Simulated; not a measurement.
**Run report: Hf7O16 (charge −2), field-gradient calculation (part 1 of 3)**

- system: Hf7O16 (defect cell, 23 atoms in the cell, total charge −2)
- method: DFT, LDA, plane waves, PAW, spin-polarised

Figures and captions count atoms from 1; the log counts them from 0 in places.

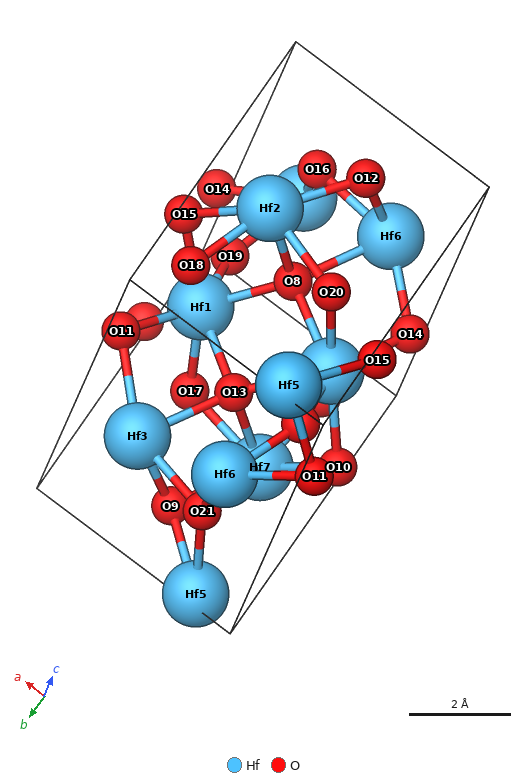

Fig. 1: The structure (ball-and-stick view of the reduced cell, seen at an oblique angle; atoms are numbered from 1 in the order of the input).

## Input
```yaml
crystal:
  lattice:
    - [-0.8586630598, 5.1857, 5.2138671406]
    - [4.2593369402, 0.0, 5.2138671406]
    - [5.118, 5.1857, 0.0]
  atoms:
    - { symbol: Hf, position: [0.4912144232, 0.7251184179, 0.5501547405] }
    - { symbol: Hf, position: [0.0572484581, 0.2396131109, 0.4686202337] }
    - { symbol: Hf, position: [0.5695595823, 0.7247069544, 0.9773416134] }
    - { symbol: Hf, position: [0.5282013819, 0.2754209338, 0.4292596213] }
    - { symbol: Hf, position: [0.0042559147, 0.7833109418, 0.9579283044] }
    - { symbol: Hf, position: [0.4320578618, 0.2735858572, 0.0078804371] }
    - { symbol: Hf, position: [0.950083036, 0.7663018455, 0.5178979505] }
    - { symbol: O, position: [0.4018163985, 0.0841013767, 0.3575631691] }
    - { symbol: O, position: [0.8954794417, 0.6186106431, 0.8503473903], spin: 0.5 }
    - { symbol: O, position: [0.8491377579, 0.1480954729, 0.4330169188], spin: 0.5 }
    - { symbol: O, position: [0.3575848486, 0.6695548072, 0.8849699721] }
    - { symbol: O, position: [0.1116494046, 0.4287812559, 0.1458301767] }
    - { symbol: O, position: [0.5969702066, 0.9160875808, 0.6369545459] }
    - { symbol: O, position: [0.6083816011, 0.3621211434, 0.1017423127], spin: 0.5 }
    - { symbol: O, position: [0.1579370495, 0.8418028534, 0.586256536] }
    - { symbol: O, position: [0.3129425334, 0.0054042256, 0.0673164181], spin: 0.5 }
    - { symbol: O, position: [0.8048367007, 0.5183483819, 0.5645474454] }
    - { symbol: O, position: [0.0639652236, 0.0978458871, 0.785187125], spin: 0.5 }
    - { symbol: O, position: [0.5617333357, 0.6210558005, 0.2956971753] }
    - { symbol: O, position: [0.2049637141, 0.4708199997, 0.4586403275] }
    - { symbol: O, position: [0.6891031828, 0.9801359236, 0.9578118949] }
    - { symbol: O, position: [0.4575141741, 0.3814163089, 0.691672358] }
    - { symbol: O, position: [0.9127047343, 0.8537073444, 0.2276825766], spin: 0.5 }
magnetization:
  spin_polarized: true
total_charge: -2
kpoints:
  mp_grid: { grid: [3, 3, 3] }
scf:
  occupations: { method: fermi_dirac, width: 0.01 }
hamiltonian:
  xc: lda
  pseudopotentials: { kind: paw }
output:
  forces: true
  stress: true
  populations: true
  efg:
    quadrupole_moments_barn: { Hf: 3.365, O: -0.02558 }
    contact_densities: true
  write_density: true
  write_potential: true
  elf: true
  volumetric_format: npy
```

Run on 4 threads of AMD EPYC (Zen 3), 16 GiB of memory available, shared host.

Command:
```bash
dft run input.yaml --threads 4 --pin off --max-ram 10240MiB --backend cpu --events-out ev --progress --plain --runs-dir out
```

## The program's output
```
Hf: output.efg is read without spin–orbit coupling, which moves field gradients at and beside such atoms by some per cent and up to a factor of two; PAW files take it under magnetization.noncollinear and magnetization.spin_orbit
Engine: dft, x86_64-unknown-linux-gnu
Pseudopotentials: kind: paw
Pseudopotential: Hf, paw, valence charge 26, recommended cutoff 420 eV (normal), Hf.paw
Pseudopotential: O, paw, valence charge 6, recommended cutoff 420 eV (normal), O.paw
Functional definition: SPW92
  exchange = slater_x
  correlation = pw_c
Crystal: 23 atoms, lattice volume = 276.756 Å³
Basis set: ecut = 420 eV, 5411 PW (Γ)
Bands: 170, of which v1, the nominal top of the filled ones, is band 140 counted from 1 (139 counted from 0)
Symmetry: 1 space group operations
Space group: P1 (ITA 1), of the structure as read, at distance tolerance 6.5e-5 Å
Magnetic group: BNS 1.1 (UNI 1), of the structure as read, at distance tolerance 6.5e-5 Å
k-points: 14 of 27 (time reversal used)
Non-local potential: Hf, projectors of the file, l = 0: 3, l = 1: 2, l = 2: 2, l = 3: 3
Non-local potential: O, projectors of the file, l = 0: 2, l = 1: 2, l = 2: 1
PAW form: soft (Blöchl's): semilocal exchange-correlation on the pseudo side does not see the compensation charge
PAW frozen core: Hf, regenerated for the run's functional, and the local potential with it (the file was generated under x = pbe(κ = 0.804, μ = 0.2195149727645171), c = pbe(β = 0.06672455060314922))
PAW frozen core: O, regenerated for the run's functional, and the local potential with it (the file was generated under x = pbe(κ = 0.804, μ = 0.2195149727645171), c = pbe(β = 0.06672455060314922))
PAW one-centre angular grid: Hf, 590 points (default); XC on 64 Gauss nodes
PAW one-centre angular grid: O, 110 points (default); XC on 64 Gauss nodes
Initial density: superposition of atomic densities (chi_scale 0.1, normalization cell, long waves kept (reshape's long-wave potential 0.14 eV rms))
Starting moments: Σ|m| = 3 μB on 6 of 23 sites
Initial wavefunctions: pseudopotential atomic-orbital guess
Functional: x = slater, c = lda
SCF iter   1: F=—  HF=-117228.366169 eV  |F-HF|=—  |Δ(HF+E_count)|=         —  Δρ=5.29e-2 (↑5.29e-2 ↓5.29e-2)  dr2=2.73e1  dr2_m=8.04e-1  M=2.000 μB ∫|m|=2.246 μB  β_m=0.30  ethr=3.10e-3  ⟨swp⟩=6.0  Hψ=14371  notcnv=0  defer=398
Mixer restart at iter 1: flushing history
preconditioner: auto → Resta (q_TF=auto, 2.734 Å⁻¹)  ε∞=5.0  [insulator: Δε(μ)=0.084 eV  Ē_g=18.099 eV  σ=0.010 eV  W_gap=0.97  n_scr=96 (ndim 8)  ℏωp=36.4 eV  f_vac=0.047  D(μ)=0.44/eV (n_scr^D=0)  ε∞_Penn≈5.0]
spin=Collinear: Resta preconditioning applied to the charge; magnetization (m = ρ↑ − ρ↓) channel mixes plain (no charge-response kernel on spin).
SCF iter   2: F=—  HF=-117221.728658 eV  |F-HF|=—  |Δ(HF+E_count)|=    6.64e0  Δρ=3.13e-2 (↑2.64e-2 ↓3.13e-2)  dr2=7.43e0  dr2_m=4.89e-1  M=2.000 μB ∫|m|=2.210 μB  β_m=0.43  ethr=3.10e-3  ⟨swp⟩=2.0  Hψ=8442  notcnv=0  defer=637
SCF iter   3: F=—  HF=-117224.352583 eV  |F-HF|=—  |Δ(HF+E_count)|=    2.62e0  Δρ=1.57e-2 (↑1.13e-2 ↓1.57e-2)  dr2=1.53e0  dr2_m=9.97e-2  M=2.000 μB ∫|m|=2.166 μB  β_m=0.63  ethr=2.65e-3  ⟨swp⟩=2.0  Hψ=5716  notcnv=0  defer=651
SCF iter   4: F=—  HF=-117227.484633 eV  |F-HF|=—  |Δ(HF+E_count)|=    3.13e0  Δρ=6.21e-3 (↑6.06e-3 ↓6.21e-3)  dr2=3.10e-1  dr2_m=2.24e-2  M=2.000 μB ∫|m|=2.156 μB  β_m=0.61  ethr=5.45e-4  ⟨swp⟩=2.5  Hψ=8561  notcnv=0  defer=651
SCF iter   5: F=—  HF=-117227.487454 eV  |F-HF|=—  |Δ(HF+E_count)|=   2.82e-3  Δρ=4.26e-3 (↑2.71e-3 ↓4.26e-3)  dr2=1.03e-1  dr2_m=1.37e-2  M=2.000 μB ∫|m|=2.165 μB  β_m=0.80  ethr=1.11e-4  ⟨swp⟩=2.0  Hψ=8083  notcnv=0  defer=651
SCF iter   6: F=—  HF=-117227.463645 eV  |F-HF|=—  |Δ(HF+E_count)|=         —  Δρ=2.07e-3 (↑1.29e-3 ↓2.07e-3)  dr2=1.86e-2  dr2_m=1.79e-3  M=2.000 μB ∫|m|=2.182 μB  β_m=0.80  ethr=3.69e-5  ⟨swp⟩=2.7  Hψ=7929  notcnv=0  defer=649
Mixer restart at iter 6: flushing history
SCF iter   7: F=—  HF=-117227.473381 eV  |F-HF|=—  |Δ(HF+E_count)|=   9.74e-3  Δρ=1.05e-3 (↑8.35e-4 ↓1.05e-3)  dr2=4.15e-3  dr2_m=8.35e-4  M=2.000 μB ∫|m|=2.183 μB  β_m=0.77  ethr=6.64e-6  ⟨swp⟩=2.7  Hψ=8482  notcnv=0  defer=641
SCF iter   8: F=—  HF=-117227.473138 eV  |F-HF|=—  |Δ(HF+E_count)|=   2.43e-4  Δρ=4.31e-4 (↑2.91e-4 ↓4.31e-4)  dr2=8.41e-4  dr2_m=1.76e-4  M=2.000 μB ∫|m|=2.182 μB  β_m=0.85  ethr=1.48e-6  ⟨swp⟩=2.0  Hψ=8851  notcnv=0  defer=641
SCF iter   9: F=—  HF=-117227.473051 eV  |F-HF|=—  |Δ(HF+E_count)|=   8.64e-5  Δρ=1.43e-4 (↑1.26e-4 ↓1.43e-4)  dr2=1.50e-4  dr2_m=4.60e-6  M=2.000 μB ∫|m|=2.182 μB  β_m=0.69  ethr=3.00e-7  ⟨swp⟩=2.7  Hψ=8764  notcnv=0  defer=641
SCF iter  10: F=—  HF=-117227.472832 eV  |F-HF|=—  |Δ(HF+E_count)|=   2.19e-4  Δρ=1.14e-4 (↑4.74e-5 ↓1.14e-4)  dr2=3.28e-5  dr2_m=1.02e-5  M=2.000 μB ∫|m|=2.182 μB  β_m=0.76  ethr=5.36e-8  ⟨swp⟩=3.0  Hψ=8849  notcnv=0  defer=641
SCF iter  11: F=—  HF=-117227.472858 eV  |F-HF|=—  |Δ(HF+E_count)|=   2.56e-5  Δρ=3.59e-5 (↑2.09e-5 ↓3.59e-5)  dr2=8.78e-6  dr2_m=9.29e-7  M=2.000 μB ∫|m|=2.182 μB  β_m=0.88  ethr=1.17e-8  ⟨swp⟩=2.0  Hψ=7732  notcnv=0  defer=641
SCF iter  12: F=—  HF=-117227.472859 eV  |F-HF|=—  |Δ(HF+E_count)|=   7.67e-7  Δρ=1.81e-5 (↑1.14e-5 ↓1.81e-5)  dr2=1.84e-6  dr2_m=1.01e-7  M=2.000 μB ∫|m|=2.182 μB  β_m=0.80  ethr=3.14e-9  ⟨swp⟩=2.0  Hψ=7695  notcnv=0  defer=641
SCF iter  13: F=—  HF=-117227.472859 eV  |F-HF|=—  |Δ(HF+E_count)|=   4.60e-7  Δρ=5.63e-6 (↑3.38e-6 ↓5.63e-6)  dr2=1.37e-7  dr2_m=2.95e-8  M=2.000 μB ∫|m|=2.182 μB  β_m=0.90  ethr=6.56e-10  ⟨swp⟩=2.0  Hψ=7697  notcnv=0  defer=641
SCF iter  14: F=—  HF=-117227.472859 eV  |F-HF|=—  |Δ(HF+E_count)|=   2.46e-8  Δρ=2.04e-6 (↑1.18e-6 ↓2.04e-6)  dr2=2.06e-8  dr2_m=2.32e-9  M=2.000 μB ∫|m|=2.182 μB  β_m=0.78  ethr=4.88e-11  ⟨swp⟩=2.0  Hψ=8597  notcnv=0  defer=641
SCF iter  15: F=-117227.472859 eV  HF=-117227.472859 eV  |F-HF|=2.63e-8  |Δ(HF+E_count)|=   2.10e-9  Δρ=2.17e-6 (↑8.44e-7 ↓2.17e-6)  dr2=2.15e-8  dr2_m=2.53e-9  M=2.000 μB ∫|m|=2.182 μB  ethr=7.36e-12  ⟨swp⟩=13.0  Hψ=37189  notcnv=0
SCF 1 converged in 15 iterations: F = -117227.472859 eV  dr2 = 2.15e-8
  greatest PAW one-centre occupation: 0.999 electrons in one spin orbital (limit 2), on the Hf atom at site 4 (counted from 0), in its partial waves of l = 3
```

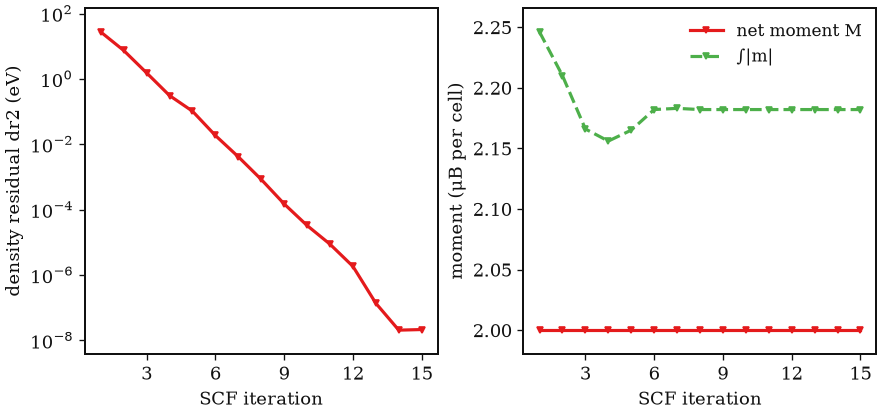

Fig. 2: Convergence of the self-consistent field: density residual dr2 and magnetic moment against the SCF iteration. The residual falls almost steadily, with no more than small rises. The net moment stays at 2.0 μB per cell.

```
SCF converged after 15 iterations
Magnetization: 2.0000 μB (141.0000 up, 139.0000 down)
Absolute magnetization: 2.1914 μB (∫|ρ↑−ρ↓|, with the PAW one-centre terms)
Spin contamination: 0.0070 ħ² per cell (⟨S²⟩ above its minimum at these occupations)
Per-site moments (μB) at R_I (Å): [(-0.0015660901359874418, 0.8456178074483754), (-0.0040533832724245645, 0.8446187103606239), (-0.003952804425467812, 0.8537347686128229), (-0.0013821568973979637, 0.8548786558817952), (-0.005990026220145048, 0.820908041806535), (-0.0035522112072274683, 0.8404113684451261), (-0.0019150117563972585, 0.8375264487580727), (0.023573467545476404, 0.874903688695624), (0.05345204315542683, 0.8540719551613274), (0.0396487902312242, 0.8446187103606239), (0.04176066790067515, 0.88422166463406), (0.05688910127702845, 0.8587542556156946), (0.012663462796196541, 0.8873822613474416), (0.015290927766816594, 0.8548786558817952), (0.10502703281046653, 0.8728345339293518), (0.44761314114384404, 0.8537347686128229), (0.11691911947399958, 0.852195433695776), (0.4927836243650713, 0.8568177616486589), (0.07336377893154729, 0.8456178074483754), (0.05244877336459219, 0.8498677846216476), (0.10900019189534142, 0.8423605621027763), (0.05412212004398263, 0.8404113684451261), (0.18815723669169276, 0.820908041806535)]
Free energy (F): -117227.472859 eV
Harris-Foulkes:  -117227.472859 eV  (|F-HF|=2.63e-8)
Internal energy: -117227.471078 eV  (E = F + TS)
E sigma→0 (E₀):  -117227.471969 eV
Entropy (-TS):   -0.001781 eV (-0.077 meV/atom)
Fermi energy:    11.719178 eV
--- Per-component energies (eV) ---
  E_band       = -533.290539
  E_kinetic    = 5765.357395
  E_local      = -48467.531097  (includes V_loc(G=0)·N_el)
  E_nonlocal   = -7812.980634
  E_hartree    = 22021.426612
  E_xc         = -3256.376492
  E_vxc        = -3375.559854  (∫ρ·V_xc dr)
  E_paw        = -49158.403680  (= ΣΔE_a)
  E_vpaw       = 9314.538235  (= ΣTr[D̂ρ^β])
  E_aug_tail   = 0.040116  (compensation charges beyond the density's cutoff)
  E_ewald      = -36337.754740
  E_core_change = 18.751442  (= ΣΔE_core)
  E_smearing   = -0.001781  (= −TS)
  E_closure    = -0.000000  (closes the sum)
  E_deformation_potential = -42.293061  (in the stress; not in F)
  Σ components = -117227.472859   (vs F -117227.472859, Δ=0.00e0)
--- Forces (eV/Å), atoms counted from 1 ---
  atom   1  Hf     0.02064094    -0.03158199    -0.08363107
  atom   2  Hf     0.04231249     0.24520669    -0.07064138
  atom   3  Hf     0.26313556     0.00014611     0.01415044
  atom   4  Hf     0.01681209    -0.07888691     0.06074445
  atom   5  Hf     0.09480426    -0.08621440     0.17064184
  atom   6  Hf    -0.07264423     0.01189531    -0.19760556
  atom   7  Hf     0.00806237    -0.03997781    -0.06565343
  atom   8  O      0.16240444     0.02703620     0.00839998
  atom   9  O      0.31584646    -0.33039601     0.27438365
  atom  10  O      0.07418184     0.13074682    -0.11740981
  atom  11  O     -0.18785171     0.00962632    -0.03097275
  atom  12  O      0.03381395     0.18218882     0.20558947
  atom  13  O     -0.19184247     0.03456472     0.00496860
  atom  14  O      0.35771719    -0.20257122    -0.17298884
  atom  15  O      0.02184519    -0.05917793    -0.03143257
  atom  16  O     -0.35159658     0.28987996     0.44768930
  atom  17  O     -0.08094826    -0.12014766     0.17811299
  atom  18  O     -0.36745555    -0.27847406    -0.28838836
  atom  19  O      0.04108302     0.00921974    -0.18541024
  atom  20  O     -0.01108244    -0.01161225    -0.08860041
  atom  21  O     -0.01705904     0.07950847    -0.08911921
  atom  22  O      0.01049570     0.04545602     0.18201394
  atom  23  O     -0.18270249     0.17367197    -0.12482693
  max |Σ_I F_I| component: 1.07e-4 eV/Å
--- Stress (GPa, compression-positive) ---
      -12.404851      -0.502899      -1.323098
       -0.502899     -10.294179      -0.650231
       -1.323097      -0.650231     -12.391249
  P = ⅓ Tr σ = -11.6968 GPa (-116.968 kbar)
```

Cost: the run behind this (23 atoms in its input) needed 2.5 min of wall time on 4 threads of AMD EPYC 7R43 (Zen 3). The machine was shared, so the time is rough. The program was a development build.
